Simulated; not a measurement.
# The crystal structure of SnO₂

SnO₂, tetragonal, space group P4₂/mnm (No. 136), with a = 4.769 Å and c = 3.212 Å. This is the relaxed structure, by PBEsol.

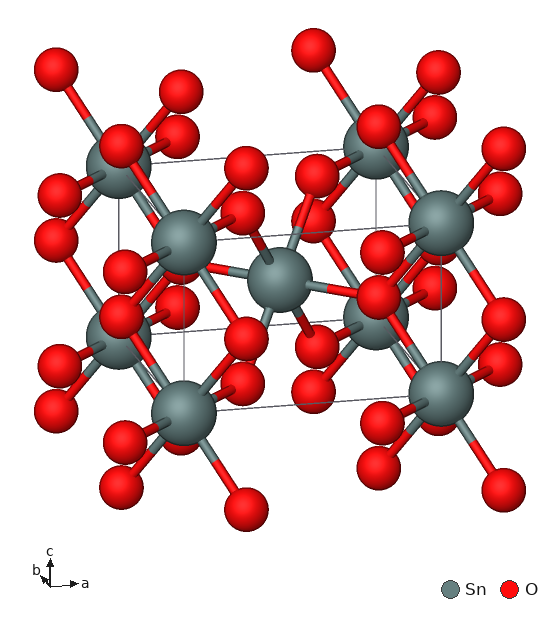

Thin lines mark the conventional cell. Atoms beyond the cell are drawn where they complete the neighbours of those inside.

**How many O atoms surround each Sn, and how are they arranged?** Six O, at the corners of a distorted octahedron, 2.07 Å away.

**And seen from O: to which atoms is it bound?** To three Sn.

**Which formula do these two numbers give?** Each Sn has 6 bonds to O and each O has 3 to Sn, so there are 6/3 = 2 O for each Sn: SnO₂.

Measured cost: 30 s on 2 threads of Arm Neoverse V2, shared host (cell relaxation, PBEsol, SnO2, 6 atoms, k-mesh 6×6×9, cutoff 420 eV).
